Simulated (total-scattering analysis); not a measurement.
# Structure factor of liquid Co₄₀Cr₂₄Fe₁₈Ni₁₇

The sample is liquid Co₄₀Cr₂₄Fe₁₈Ni₁₇ at 2040 K, 400 atoms in a periodic box. The method: classical molecular dynamics, 2NN MEAM potential (Wang, Kwon, Kim and Lee, npj Comput. Mater. 9, 60 (2023)). The density is 7.24 g/cm³. All curves are averages over 8.0 ps. How it was made: 400 atoms placed at random at 7.26 g/cm³, melted at 2940 K for 8 ps, cooled at 200 K/ps. Whether it lies above its melting point isn't tested.

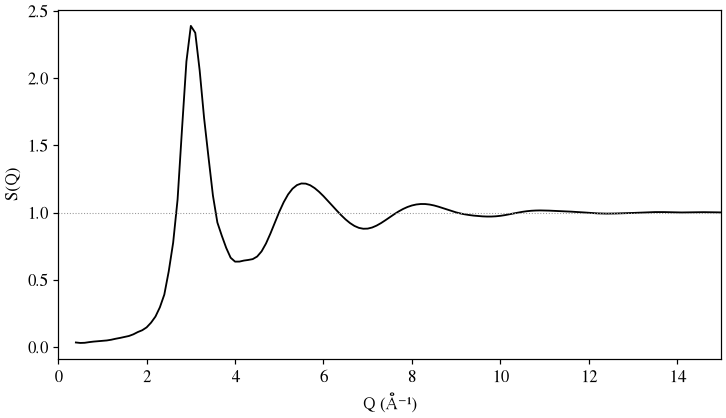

S(Q) has its highest peak at Q = 3.03 Å⁻¹, where it reaches about 2.4. The neutron curve nearly falls on the X-ray one that is drawn, although some pairs have other weights for each. The nearest neighbours lie 2.45 Å apart, so the product of peak position and distance is 7.4. Close-packed liquid metals have 7.3 to 7.8. Another peak follows at 5.5 Å⁻¹.

Measured cost: 4.7 min on 1 thread of Intel Xeon Platinum 8259CL at 2.50GHz (Skylake/Cascade Lake), shared host (LAMMPS, dynamics of 31179 steps in all, Cr98Fe74Co161Ni67, 400 atoms).
